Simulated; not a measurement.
Run report: Sn$_{8}$BrO$_{16}$, geometry relaxation (part 2 of 4)

Sn$_{8}$BrO$_{16}$ (slab, 25 atoms in the cell); DFT PBE, scalar-relativistic, plane waves, PAW, PAW set soft_1, spin-polarised; cutoff 420 eV, 2×2×1 k-mesh, Gaussian smearing of 0.05 eV, collinear spins. The structure derives from an entry of the Crystallography Open Database. The input holds or restrains some coordinates. It belongs to a series of runs on one base structure; here: end point A relaxed.

The program's output, continued:
```
relax step   7: F+E_penalty+E_count = -60043.01904059 eV  Δ(F+E_penalty+E_count) = -2.850e-1 eV  max|allowed force component| = 5.508e-1 eV/Å  Δτ_max = 0.1543 Å  (17 SCF iters, dr2 threshold 1.00e-4 eV, accepted)
preconditioner: auto → LDOS  [metal: Δε(μ)=0.033 eV  Ē_g=17.503 eV  σ=0.050 eV  W_gap=0.32  n_scr=140 (ndim 8)  ℏωp=20.0 eV  f_vac=0.520  D(μ)=19.37/eV (n_scr^D=128)]
spin=Collinear: LDOS preconditioning applied to the charge; magnetization (m = ρ↑ − ρ↓) channel mixes plain (no charge-response kernel on spin).
relax step   8: F+E_penalty+E_count = -60043.02661959 eV  Δ(F+E_penalty+E_count) = -7.579e-3 eV  max|allowed force component| = 1.176e0 eV/Å  Δτ_max = 0.2000 Å  (19 SCF iters, dr2 threshold 1.90e-5 eV, accepted)
preconditioner: auto → LDOS  [metal: Δε(μ)=0.020 eV  Ē_g=17.469 eV  σ=0.050 eV  W_gap=0.22  n_scr=140 (ndim 8)  ℏωp=20.0 eV  f_vac=0.520  D(μ)=13.94/eV (n_scr^D=74)]
spin=Collinear: LDOS preconditioning applied to the charge; magnetization (m = ρ↑ − ρ↓) channel mixes plain (no charge-response kernel on spin).
relax step   9: F+E_penalty+E_count = -60043.12762458 eV  Δ(F+E_penalty+E_count) = -1.010e-1 eV  max|allowed force component| = 3.597e-1 eV/Å  Δτ_max = 0.2000 Å  (19 SCF iters, dr2 threshold 8.64e-5 eV, accepted)
preconditioner: auto → LDOS  [metal: Δε(μ)=0.046 eV  Ē_g=17.420 eV  σ=0.050 eV  W_gap=0.47  n_scr=140 (ndim 8)  ℏωp=20.0 eV  f_vac=0.520  D(μ)=11.82/eV (n_scr^D=56)]
spin=Collinear: LDOS preconditioning applied to the charge; magnetization (m = ρ↑ − ρ↓) channel mixes plain (no charge-response kernel on spin).
relax step  10: F+E_penalty+E_count = -60043.18965530 eV  Δ(F+E_penalty+E_count) = -6.203e-2 eV  max|allowed force component| = 2.729e-1 eV/Å  Δτ_max = 0.2000 Å  (21 SCF iters, dr2 threshold 1.21e-5 eV, accepted)
preconditioner: auto → Resta (q_TF=auto, 2.219 Å⁻¹)  ε∞=2.3  [insulator: Δε(μ)=0.068 eV  Ē_g=17.374 eV  σ=0.050 eV  W_gap=0.64  n_scr=140 (ndim 8)  ℏωp=20.0 eV  f_vac=0.519  D(μ)=8.58/eV (n_scr^D=44)  ε∞_Penn≈2.3  vacuum switching on, ρ_ref=2.2e-2 e/Å³]
spin=Collinear: Resta preconditioning applied to the charge; magnetization (m = ρ↑ − ρ↓) channel mixes plain (no charge-response kernel on spin).
relax step  11: F+E_penalty+E_count = -60043.22538322 eV  Δ(F+E_penalty+E_count) = -3.573e-2 eV  max|allowed force component| = 7.459e-1 eV/Å  Δτ_max = 0.1913 Å  (18 SCF iters, dr2 threshold 6.97e-6 eV, accepted)
preconditioner: auto → Resta (q_TF=auto, 2.219 Å⁻¹)  ε∞=2.3  [insulator: Δε(μ)=0.080 eV  Ē_g=17.337 eV  σ=0.050 eV  W_gap=0.72  n_scr=140 (ndim 8)  ℏωp=20.0 eV  f_vac=0.521  D(μ)=6.75/eV (n_scr^D=26)  ε∞_Penn≈2.3  vacuum switching on, ρ_ref=2.2e-2 e/Å³]
spin=Collinear: Resta preconditioning applied to the charge; magnetization (m = ρ↑ − ρ↓) channel mixes plain (no charge-response kernel on spin).
relax step  12: F+E_penalty+E_count = -60043.27455000 eV  Δ(F+E_penalty+E_count) = -4.917e-2 eV  max|allowed force component| = 1.006e0 eV/Å  Δτ_max = 0.1949 Å  (11 SCF iters, dr2 threshold 1.00e-4 eV, accepted)
preconditioner: auto → LDOS  [metal: Δε(μ)=0.020 eV  Ē_g=17.351 eV  σ=0.050 eV  W_gap=0.23  n_scr=140 (ndim 8)  ℏωp=20.0 eV  f_vac=0.521  D(μ)=11.35/eV (n_scr^D=56)]
spin=Collinear: LDOS preconditioning applied to the charge; magnetization (m = ρ↑ − ρ↓) channel mixes plain (no charge-response kernel on spin).
relax step  13: F+E_penalty+E_count = -60043.57749326 eV  Δ(F+E_penalty+E_count) = -3.029e-1 eV  max|allowed force component| = 1.374e0 eV/Å  Δτ_max = 0.1950 Å  (15 SCF iters, dr2 threshold 1.00e-4 eV, accepted)
preconditioner: auto → Resta (q_TF=auto, 2.219 Å⁻¹)  ε∞=2.3  [insulator: Δε(μ)=0.082 eV  Ē_g=17.351 eV  σ=0.050 eV  W_gap=0.75  n_scr=140 (ndim 8)  ℏωp=20.0 eV  f_vac=0.523  D(μ)=4.74/eV (n_scr^D=16)  ε∞_Penn≈2.3  vacuum switching on, ρ_ref=2.2e-2 e/Å³]
spin=Collinear: Resta preconditioning applied to the charge; magnetization (m = ρ↑ − ρ↓) channel mixes plain (no charge-response kernel on spin).
relax step  14: F+E_penalty+E_count = -60044.23407121 eV  Δ(F+E_penalty+E_count) = -6.566e-1 eV  max|allowed force component| = 1.849e0 eV/Å  Δτ_max = 0.1989 Å  (14 SCF iters, dr2 threshold 1.00e-4 eV, accepted)
preconditioner: auto → Resta (q_TF=auto, 2.219 Å⁻¹)  ε∞=2.3  [insulator: Δε(μ)=0.088 eV  Ē_g=17.400 eV  σ=0.050 eV  W_gap=0.79  n_scr=140 (ndim 8)  ℏωp=20.0 eV  f_vac=0.525  D(μ)=3.79/eV (n_scr^D=6)  ε∞_Penn≈2.3  vacuum switching on, ρ_ref=2.2e-2 e/Å³]
spin=Collinear: Resta preconditioning applied to the charge; magnetization (m = ρ↑ − ρ↓) channel mixes plain (no charge-response kernel on spin).
relax step  15: F+E_penalty+E_count = -60044.87332126 eV  Δ(F+E_penalty+E_count) = -6.393e-1 eV  max|allowed force component| = 1.064e0 eV/Å  Δτ_max = 0.1947 Å  (10 SCF iters, dr2 threshold 1.00e-4 eV, accepted)
preconditioner: auto → Resta (q_TF=auto, 2.219 Å⁻¹)  ε∞=2.3  [insulator: Δε(μ)=0.068 eV  Ē_g=17.477 eV  σ=0.050 eV  W_gap=0.66  n_scr=140 (ndim 8)  ℏωp=20.0 eV  f_vac=0.526  D(μ)=4.93/eV (n_scr^D=18)  ε∞_Penn≈2.3  vacuum switching on, ρ_ref=2.2e-2 e/Å³]
spin=Collinear: Resta preconditioning applied to the charge; magnetization (m = ρ↑ − ρ↓) channel mixes plain (no charge-response kernel on spin).
  greatest PAW one-centre occupation: 0.996 electrons in one spin orbital (limit 2), on the Sn atom at site 18 (counted from 0), in its partial waves of l = 2
relax step  16: F+E_penalty+E_count = -60045.01017493 eV  Δ(F+E_penalty+E_count) = -1.369e-1 eV  max|allowed force component| = 1.258e0 eV/Å  Δτ_max = 0.1919 Å  (12 SCF iters, dr2 threshold 1.00e-4 eV, accepted)
preconditioner: auto → LDOS  [metal: Δε(μ)=0.075 eV  Ē_g=17.479 eV  σ=0.050 eV  W_gap=0.49  n_scr=140 (ndim 8)  ℏωp=20.0 eV  f_vac=0.526  D(μ)=7.93/eV (n_scr^D=30)]
spin=Collinear: LDOS preconditioning applied to the charge; magnetization (m = ρ↑ − ρ↓) channel mixes plain (no charge-response kernel on spin).
preconditioner: auto → Resta (q_TF=auto, 2.219 Å⁻¹)  ε∞=2.3  [insulator: Δε(μ)=0.076 eV  Ē_g=17.476 eV  σ=0.050 eV  W_gap=0.52  n_scr=140 (ndim 8)  ℏωp=20.0 eV  f_vac=0.526  D(μ)=8.07/eV (n_scr^D=30)  ε∞_Penn≈2.3  vacuum switching on, ρ_ref=2.2e-2 e/Å³]
spin=Collinear: Resta preconditioning applied to the charge; magnetization (m = ρ↑ − ρ↓) channel mixes plain (no charge-response kernel on spin).
relax step  17: F+E_penalty+E_count = -60045.10893474 eV  Δ(F+E_penalty+E_count) = -9.876e-2 eV  max|allowed force component| = 2.939e-1 eV/Å  Δτ_max = 0.1901 Å  (13 SCF iters, dr2 threshold 1.00e-4 eV, accepted)
preconditioner: auto → Resta (q_TF=auto, 2.219 Å⁻¹)  ε∞=2.3  [insulator: Δε(μ)=0.070 eV  Ē_g=17.482 eV  σ=0.050 eV  W_gap=0.57  n_scr=140 (ndim 8)  ℏωp=20.0 eV  f_vac=0.527  D(μ)=9.06/eV (n_scr^D=48)  ε∞_Penn≈2.3  vacuum switching on, ρ_ref=2.2e-2 e/Å³]
spin=Collinear: Resta preconditioning applied to the charge; magnetization (m = ρ↑ − ρ↓) channel mixes plain (no charge-response kernel on spin).
relax step  18: F+E_penalty+E_count = -60045.11780185 eV  Δ(F+E_penalty+E_count) = -8.867e-3 eV  max|allowed force component| = 8.895e-2 eV/Å  Δτ_max = 0.0489 Å  (13 SCF iters, dr2 threshold 5.40e-6 eV, accepted)
preconditioner: auto → Resta (q_TF=auto, 2.219 Å⁻¹)  ε∞=2.3  [insulator: Δε(μ)=0.070 eV  Ē_g=17.467 eV  σ=0.050 eV  W_gap=0.55  n_scr=140 (ndim 8)  ℏωp=20.0 eV  f_vac=0.526  D(μ)=8.76/eV (n_scr^D=44)  ε∞_Penn≈2.3  vacuum switching on, ρ_ref=2.2e-2 e/Å³]
spin=Collinear: Resta preconditioning applied to the charge; magnetization (m = ρ↑ − ρ↓) channel mixes plain (no charge-response kernel on spin).
relax step  19: F+E_penalty+E_count = -60045.12025883 eV  Δ(F+E_penalty+E_count) = -2.457e-3 eV  max|allowed force component| = 3.542e-2 eV/Å  Δτ_max = 0.0252 Å  (17 SCF iters, accepted)
preconditioner: auto → Resta (q_TF=auto, 2.219 Å⁻¹)  ε∞=2.3  [insulator: Δε(μ)=0.072 eV  Ē_g=17.470 eV  σ=0.050 eV  W_gap=0.57  n_scr=140 (ndim 8)  ℏωp=20.0 eV  f_vac=0.526  D(μ)=8.76/eV (n_scr^D=44)  ε∞_Penn≈2.3  vacuum switching on, ρ_ref=2.2e-2 e/Å³]
spin=Collinear: Resta preconditioning applied to the charge; magnetization (m = ρ↑ − ρ↓) channel mixes plain (no charge-response kernel on spin).
relax step  20: F+E_penalty+E_count = -60045.12070696 eV  Δ(F+E_penalty+E_count) = -4.481e-4 eV  max|allowed force component| = 1.780e-2 eV/Å  Δτ_max = 0.0224 Å  (14 SCF iters, accepted)
```

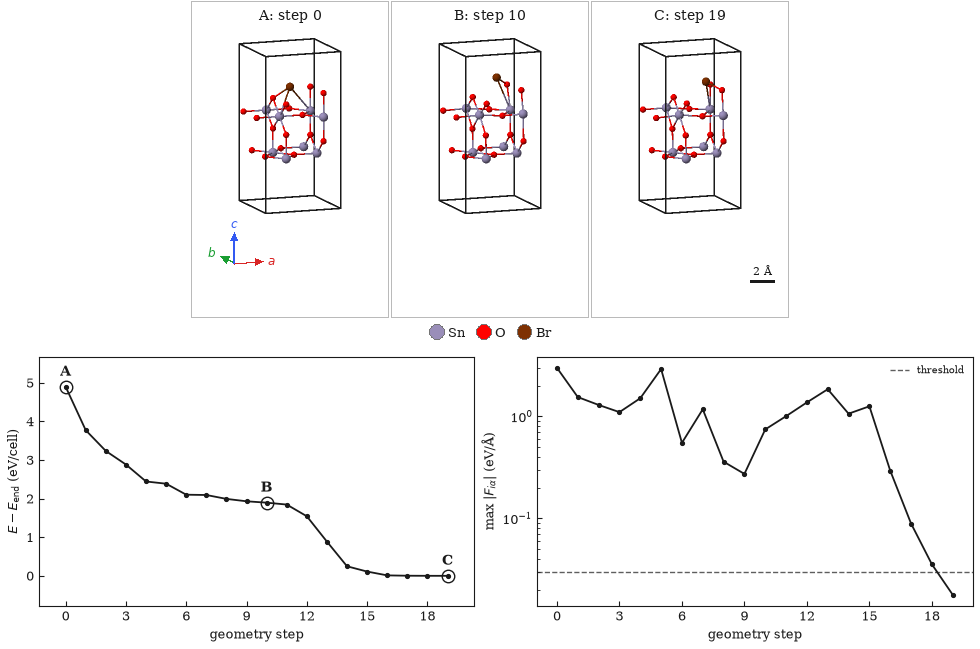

*Frames of the restrained relaxation (ball-and-stick view of the cell of the calculation, with the vacuum cut short (origin shifted), seen slightly off an axis) above the curves, on which the letters mark them (the first geometry is step 0 here and step 1 in the log).*

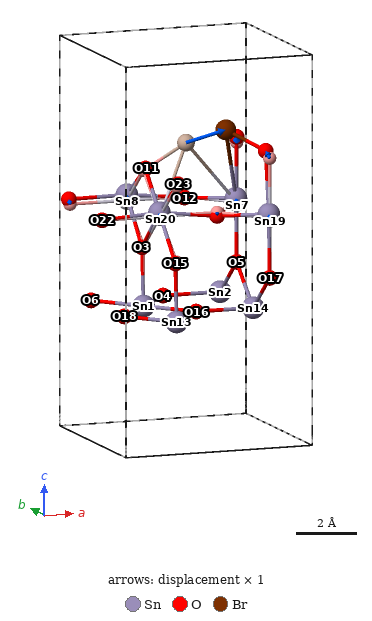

*Start (faint) and end (solid) with the displacements as blue arrows, at true length (ball-and-stick view of the cell of the calculation, with the vacuum cut short (origin shifted), seen slightly off an axis).*

After 19 geometry steps the energy has fallen by 4.898 eV per cell of the calculation. Largest force component left free by the constraints: 3 eV/Å at the start, 0.018 eV/Å at the end. Br25 moves most: 1.41 Å. Largest moves by element: Br 1.41 Å, O 0.30 Å, Sn 0.19 Å. The cell doesn't change. Distances before and after: O21–Br25 3.064 → 1.758 Å, O11–Br25 1.911 → 3.143 Å, Sn20–Br25 2.662 → 3.597 Å, O9–Br25 2.528 → 1.758 Å. New near contacts form: O21–Br25 (3.06 → 1.76 Å), O9–Br25 (2.53 → 1.76 Å). Near contacts open: O11–Br25 (1.91 → 3.14 Å), Sn20–Br25 (2.66 → 3.60 Å). Among the angles that change: O22–Sn20–O24 180.0° → 169.8°, O3–Sn8–O15 101.7° → 91.7°, O12–Sn19–O22 180.0° → 171.4°. (Atoms are counted from 1 in the order of the input.)

```
Magnetization: -0.3414 μB (107.3293 up, 107.6707 down)
Absolute magnetization: 0.3561 μB (∫|ρ↑−ρ↓|, with the PAW one-centre terms)
Spin contamination: 0.0005 ħ² per cell (⟨S²⟩ above its minimum at these occupations)
Per-site moments (μB) at R_I (Å): [(-0.006705358194006757, 0.8304968353232373), (-0.006391126700683225, 0.8471581535999997), (-0.0054202121701852814, 0.8304968353232373), (-0.02701583268795044, 0.8471581535999999), (-0.014874374796904314, 0.8473337898645347), (-0.027472041919528716, 0.8471581535999997), (-0.00020881686273818839, 0.8420778065893075), (-1.3571342684685305e-5, 0.8241715594616067), (-0.0014921860337353304, 0.7253050704861848), (-0.0012953841716905976, 0.8443966772261393), (-0.002893601274036874, 0.8241715594616067), (-0.0016240450258675995, 0.8420778065893075), (-0.00670664080562178, 0.830524586999613), (-0.006132904707699955, 0.8471581535999997), (-0.005418879068620998, 0.830524586999613), (-0.026958232756185658, 0.8471581535999999), (-0.014859209934925325, 0.8473337898645347), (-0.026399293194546456, 0.8471581535999997), (-0.00020844622848777012, 0.84208133137674), (-4.923024591189773e-5, 0.8269904652949536), (-0.001492022470776087, 0.7253028305595118), (-0.0006705937671636905, 0.8460818741396428), (-0.002891299251195223, 0.8241929551242201), (-0.000813533660507809, 0.8464297192863387), (-0.0012722759465479674, 0.7253028305595118)]
Free energy (F): -60045.120707 eV
Harris-Foulkes:  -60045.120707 eV  (|F-HF|=5.36e-9)
Internal energy: -60045.109706 eV  (E = F + TS)
E sigma→0 (E₀):  -60045.115207 eV
Entropy (-TS):   -0.011001 eV (-0.440 meV/atom)
Fermi energy:    1.269453 eV
--- Per-component energies (eV) ---
  E_band       = -2391.652740
  E_kinetic    = 4186.582971
  E_local      = -115562.196722  (includes V_loc(G=0)·N_el)
  E_nonlocal   = 2056.096492
  E_hartree    = 56226.165587
  E_xc         = -2337.372845
  E_vxc        = -2199.636937  (∫ρ·V_xc dr)
  E_paw        = -39901.744039  (= ΣΔE_a)
  E_vpaw       = -3324.843667  (= ΣTr[D̂ρ^β])
  E_aug_tail   = 0.015048  (compensation charges beyond the density's cutoff)
[...]
  E_ewald      = 35287.343801
  E_smearing   = -0.011001  (= −TS)
  E_closure    = 0.000000  (closes the sum)
  Σ components = -60045.120707   (vs F -60045.120707, Δ=0.00e0)
--- Forces (eV/Å), atoms counted from 1 ---
  atom   1  Sn    -0.05782416     0.04691682     3.04099959
  atom   2  Sn     0.00252023    -0.00004831     0.35452762
  atom   3  O     -0.00014732    -0.00218430    -0.00244551
  atom   4  O     -0.74088596     0.00027669    -1.49606939
  atom   5  O      0.07175907     0.14979066    -0.40369788
  atom   6  O      0.70636029     0.00021259    -1.57097473
  atom   7  Sn    -0.00350775     0.00874574    -0.01321892
  atom   8  Sn     0.00284119    -0.00061568     0.00425857
  atom   9  O      0.00994425     0.00536811     0.01343004
  atom  10  O     -0.00148145    -0.00041220     0.00292733
  atom  11  O     -0.00456724     0.00315028    -0.00447239
  atom  12  O      0.00735773     0.00067283    -0.00219689
  atom  13  Sn    -0.05791518    -0.04684581     3.04153775
  atom  14  Sn     0.02707470    -0.00000588     0.41958126
  atom  15  O      0.00072149     0.00270820    -0.00328512
  atom  16  O     -0.78486222    -0.00001578    -1.44920546
  atom  17  O      0.07123841    -0.14863008    -0.40358112
  atom  18  O      0.76235653     0.00009036    -1.53318996
  atom  19  Sn    -0.00361268    -0.00936086    -0.01169730
  atom  20  Sn    -0.01146507    -0.00074505     0.00973290
  atom  21  O      0.00901949    -0.00520097     0.01240247
  atom  22  O     -0.00645623     0.00087152     0.00143220
  atom  23  O     -0.00551833    -0.00397555    -0.00508938
  atom  24  O      0.00172039    -0.00037664     0.01610426
  atom  25  Br     0.00534132    -0.00038462    -0.01779881
  max |Σ_I F_I| component: 1.15e-5 eV/Å
--- Relaxed structure (20 steps of the walk, 20 accepted, 0 SCFs on fresh bases) ---
  F+E_penalty+E_count = -60045.12070696 eV   max|allowed force component| = 1.780e-2 eV/Å
  atoms:
    - { symbol: Sn, position: [0.0, 0.0, 0.057458100000000005] }
    - { symbol: Sn, position: [0.49999999999999994, 0.25, 0.057458100000000005] }
    - { symbol: O, position: [-0.007306160752212092, 0.002631140166253804, 0.17310173403406426] }
    - { symbol: O, position: [0.19349999999999998, 0.25, 0.057458100000000005] }
    - { symbol: O, position: [0.49999999999999994, 0.0, 0.1319557] }
    - { symbol: O, position: [0.8064999999999999, 0.25, 0.057458100000000005] }
    - { symbol: Sn, position: [0.4961551105334068, -0.0003383100694066659, 0.25752895990389807] }
    - { symbol: Sn, position: [-0.0008603174680093864, 0.2500682180885552, 0.26102013732288076] }
    - { symbol: O, position: [0.48957793746431694, -0.02970765220967627, 0.38072878016868683] }
    - { symbol: O, position: [0.68741036337119, 0.2500622837928779, 0.25970492890646046] }
    - { symbol: O, position: [1.0091125054127315, -0.003359931894839153, 0.3284927970676979] }
    - { symbol: O, position: [0.3077903372261837, 0.250016754652555, 0.24780475768316196] }
    - { symbol: Sn, position: [0.0, 0.5, 0.057458100000000005] }
    - { symbol: Sn, position: [0.49999999999999994, 0.75, 0.057458100000000005] }
    - { symbol: O, position: [-0.007323348107021177, 0.4974226362718146, 0.17310560214930484] }
    - { symbol: O, position: [0.19349999999999998, 0.75, 0.057458100000000005] }
    - { symbol: O, position: [0.49999999999999994, 0.5, 0.1319557] }
    - { symbol: O, position: [0.8064999999999999, 0.75, 0.057458100000000005] }
    - { symbol: Sn, position: [0.4961025599577079, 0.5004189425990212, 0.25752305132019176] }
    - { symbol: Sn, position: [-0.003361388147782296, 0.7500646029500602, 0.2571206660993587] }
    - { symbol: O, position: [0.48961435208523013, 0.5298372271768493, 0.3807335476863777] }
    - { symbol: O, position: [0.6882907724972676, 0.7500163318003042, 0.24972355123096804] }
    - { symbol: O, position: [1.0092330844174198, 0.5034969899440981, 0.328494896951348] }
    - { symbol: O, position: [0.30632183904038074, 0.750060049858649, 0.24318308840010483] }
    - { symbol: Br, position: [0.3533145937098178, 0.7500542877259164, 0.41156427320561223] }
```

Trajectory as extended XYZ (Å, eV, eV/Å), 19 of the 20 frames kept, from step=1 to step=20:
```
25
Lattice="6.7005 0.0000 0.0000 0.0000 6.3730 0.0000 0.0000 0.0000 17.4040" Properties=species:S:1:pos:R:3:forces:R:3 step=1 energy=-60040.22234
Sn    0.0000    0.0000    1.0000   -0.0070   0.0177   1.8461
Sn    3.3503    1.5933    1.0000    0.0015   0.0224  -0.4748
O     0.0000    0.0000    3.0537   -0.0351   0.0658  -0.8449
O     1.2966    1.5933    1.0000   -0.8690  -0.0685  -1.0691
O     3.3503    0.0000    2.2966    0.0013   0.0115  -0.7158
O     5.4040    1.5933    1.0000    0.8683  -0.0698  -1.0714
Sn    3.3503    0.0000    4.3503    0.1082   0.0019   1.6803
Sn    0.0000    1.5933    4.3503    0.1641   2.1682   1.0316
O     3.3503    0.0000    6.4040   -0.3003  -0.1305   0.2534
O     4.6468    1.5933    4.3503    0.5375  -0.4866  -0.5061
O     6.7005    0.0000    5.6468   -0.0847  -0.7038   1.6419
O     2.0537    1.5933    4.3503   -0.3509  -0.1893  -0.5054
Sn    0.0000    3.1865    1.0000   -0.0017  -0.0086   2.1674
Sn    3.3503    4.7797    1.0000   -0.0042  -0.0183  -0.4495
O     0.0000    3.1865    3.0537    0.0009  -0.0123  -2.0230
O     1.2966    4.7797    1.0000   -0.8675   0.0767  -1.0642
O     3.3503    3.1865    2.2966    0.0078  -0.0155  -0.5846
O     5.4040    4.7797    1.0000    0.8645   0.0664  -1.0676
Sn    3.3503    3.1865    4.3503    0.0425   0.0168   1.8857
Sn    0.0000    4.7797    4.3503   -0.8799  -2.2823  -0.6382
O     3.3503    3.1865    6.4040   -0.2917   0.1951   0.2448
O     4.6468    4.7797    4.3503    0.3803   0.2197  -0.5010
O     6.7005    3.1865    5.6468   -0.3085  -0.5850  -0.4500
O     2.0537    4.7797    4.3503   -0.0428   0.1253  -1.7858
Br    1.1085    5.2500    6.7240    1.0661   1.5830   2.9989
```

Cost: the PBE relaxation behind this (25 atoms in its input) needed 7.5 min on 4 threads of Arm Neoverse V1, with a peak memory of 2.1 GiB. Command: `dft run input.yaml --threads 4 --pin off --max-ram 10240MiB --backend cpu --events-out ev --progress --plain --runs-dir out`. The host was shared, so the time is rough. The program was a development build.
